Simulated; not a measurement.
# SrAlGeH: 7 runs along one coordinate

System: SrAlGeH (4 atoms in the cell).
Method: DFT LDA, scalar-relativistic, plane waves, PAW, no spin polarisation.

The 7 runs differ only in the geometry, by a strain of the cell at fixed fractional positions. Against run 4, the strain is εzz = η. The structure derives from a Materials Project entry.

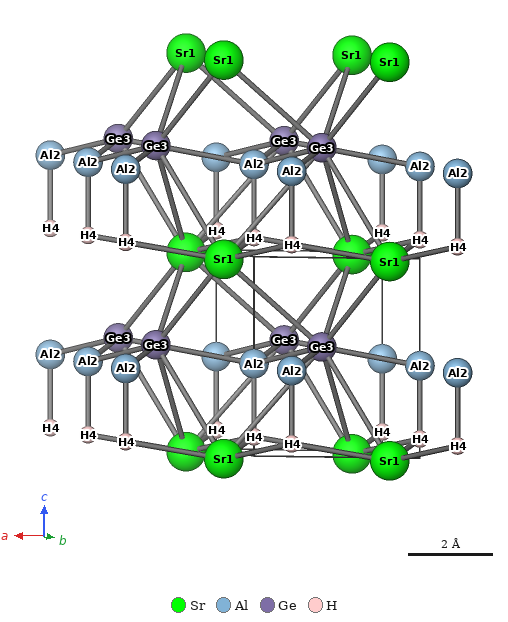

Figure 1. The structure of run 4 (ball-and-stick view of the cell of the calculation, repeated 2 × 2 × 2, seen at an oblique angle; atoms are numbered from 1 in the order of the input).

### Input of run 4
```yaml
crystal:
  lattice:
    - [4.148, 0.0, 0.0]
    - [-2.074, 3.5922733749, 0.0]
    - [0.0, 0.0, 4.7553584944]
  atoms:
    - { symbol: Sr, position: [0.3333333333, 0.6666666667, 0.0065853268] }
    - { symbol: Al, position: [0.0, 0.0, 0.4636708828] }
    - { symbol: Ge, position: [0.6666666667, 0.3333333333, 0.562602503] }
    - { symbol: H, position: [0.0, 0.0, 0.0963392873] }
basis:
  ecutwfc: 520.0
kpoints:
  mp_grid: { grid: [9, 9, 8] }
hamiltonian:
  xc: lda
  pseudopotentials: { kind: paw }
scf:
  occupations: { method: gaussian, width: 0.05 }
output:
  forces: true
  stress: true
  eigenvalues: true
```

Command:
```bash
dft run input.yaml --threads 1 --pin off --max-ram 2048MiB --backend cpu --events-out ev --progress --plain --runs-dir out
```

Run 6 differs from it as follows:
```diff
-    - [0.0, 0.0, 4.7553584944]
+    - [0.0, 0.0, 5.1358]
```

### Results, with one run withheld

```csv
run,strain parameter η (%),"free energy per atom, from the lowest run given (meV)",pressure (GPa),gap on the mesh (eV)
1,−12.0003,111.39,10.88,0.55
2,−8.0006,46.77,6.97,0.48
3,−4.0009,11.87,3.92,0.49
4,0.0000,0.00,1.56,0.55
5,4.0006,5.81,−0.26,0.67
6,8.0003,?,?,?
7,12.0000,54.30,−2.67,0.65
```

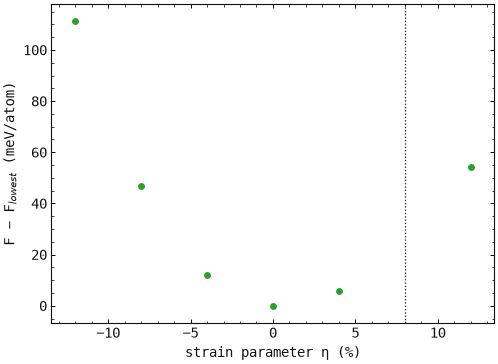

Figure 2. Free energy per atom of the runs given; the dotted line marks run 6.

What should run 6 give?

A cubic polynomial in the coordinate, fitted to the 6 runs given, misses them by at most 0.41 meV per atom. With x = η + 1.3335, it reads F = 1.3655 − 2.0913 x + 0.62949 x² − 0.013137 x³ (meV per atom). At run 6 it gives 26.00 meV per atom, and the run itself gives 25.03. The fit has its minimum at η = 0.4243 %. So low a polynomial doesn't follow these energies more closely. The gap on the mesh lies between 0.48 eV (run 2) and 0.76 eV (run 6); run 6 has 0.76 eV. These are gaps of this functional on this mesh, which can miss the band edges; they aren't the measured gap.

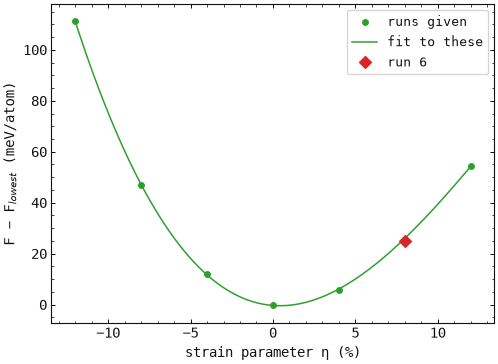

Figure 3. The fit and the withheld run.

### Output, shortened to warnings, some set-up lines, iterations and results (run 6)
```
Basis set: ecut = 520 eV, 2077 PW (Γ)
Symmetry: 6 space group operations
k-points: 81 of 648 (time reversal used)
Initial density: superposition of atomic densities (neutral atoms: chi_scale 0, normalization atom), corrected by the library's trained network
[...]
SCF iter   1: F=—  HF=-8190.763761 eV  |F-HF|=—  |Δ(HF+E_count)|=         —  Δρ=6.62e-3  dr2=2.32e-2  ethr=1.77e-3  ⟨swp⟩=7.2  Hψ=9031  notcnv=0
SCF iter   2: F=—  HF=-8190.757894 eV  |F-HF|=—  |Δ(HF+E_count)|=   5.87e-3  Δρ=3.21e-3  dr2=5.69e-3  ethr=8.28e-5  ⟨swp⟩=1.9  Hψ=2310  notcnv=0
SCF iter   3: F=—  HF=-8190.756397 eV  |F-HF|=—  |Δ(HF+E_count)|=   1.50e-3  Δρ=4.85e-4  dr2=1.65e-4  ethr=2.03e-5  ⟨swp⟩=2.2  Hψ=1850  notcnv=0
SCF iter   4: F=—  HF=-8190.756384 eV  |F-HF|=—  |Δ(HF+E_count)|=   1.22e-5  Δρ=1.62e-4  dr2=1.95e-5  ethr=5.90e-7  ⟨swp⟩=2.0  Hψ=2525  notcnv=0
SCF iter   5: F=—  HF=-8190.756380 eV  |F-HF|=—  |Δ(HF+E_count)|=   4.22e-6  Δρ=7.69e-5  dr2=3.80e-6  ethr=6.95e-8  ⟨swp⟩=2.0  Hψ=2511  notcnv=0
SCF iter   6: F=—  HF=-8190.756377 eV  |F-HF|=—  |Δ(HF+E_count)|=   3.43e-6  Δρ=2.08e-5  dr2=3.79e-7  ethr=1.36e-8  ⟨swp⟩=2.0  Hψ=2511  notcnv=0
SCF iter   7: F=-8190.756377 eV  HF=-8190.756377 eV  |F-HF|=1.74e-9  |Δ(HF+E_count)|=   4.78e-8  Δρ=3.71e-6  dr2=1.09e-8  ethr=3.57e-10  ⟨swp⟩=7.0  Hψ=7675  notcnv=0
SCF 1 converged in 7 iterations: F = -8190.756377 eV  dr2 = 1.09e-8
SCF converged after 7 iterations
Free energy (F): -8190.756377 eV
Harris-Foulkes:  -8190.756377 eV  (|F-HF|=1.74e-9)
Internal energy: -8190.756377 eV  (E = F + TS)
E sigma→0 (E₀):  -8190.756377 eV
Fermi energy:    7.852475 eV
--- Per-component energies (eV) ---
  E_band       = -239.145693
  E_kinetic    = 394.805224
  E_local      = -3307.948202  (includes V_loc(G=0)·N_el)
  E_nonlocal   = 639.992374
  E_hartree    = 1334.400763
  E_xc         = -295.769803
  E_vxc        = -268.835942  (∫ρ·V_xc dr)
  E_paw        = -4982.577287  (= ΣΔE_a)
  E_vpaw       = -365.960997  (= ΣTr[D̂ρ^β])
  E_aug_tail   = -0.000252  (compensation charges beyond the density's cutoff)
  E_ewald      = -1975.917371
  E_core_change = 2.258178  (= ΣΔE_core)
  E_smearing   = -0.000000  (= −TS)
  E_closure    = -0.000000  (closes the sum)
  Σ components = -8190.756377   (vs F -8190.756377, Δ=0.00e0)
--- Forces (eV/Å), atoms counted from 1 ---
  atom   1  Sr     0.00000000    -0.00000000    -0.05497996
  atom   2  Al     0.00000000     0.00000000    -0.38387095
  atom   3  Ge     0.00000000    -0.00000000     0.02313111
  atom   4  H      0.00000000    -0.00000000     0.41571506
  max |Σ_I F_I| component: 4.76e-6 eV/Å
--- Stress (GPa, compression-positive) ---
        0.346838       0.000000       0.000000
        0.000000       0.346838       0.000000
        0.000000       0.000000      -5.594326
  P = ⅓ Tr σ = -1.6335 GPa (-16.335 kbar)
```

Cost: 7 timed runs behind this (LDA single point; inputs of 4 atoms) took 23 to 30 s of wall time each (median 29 s), on one thread of Arm Neoverse N1. The hosts were shared, so the times are rough. The program was a development build.
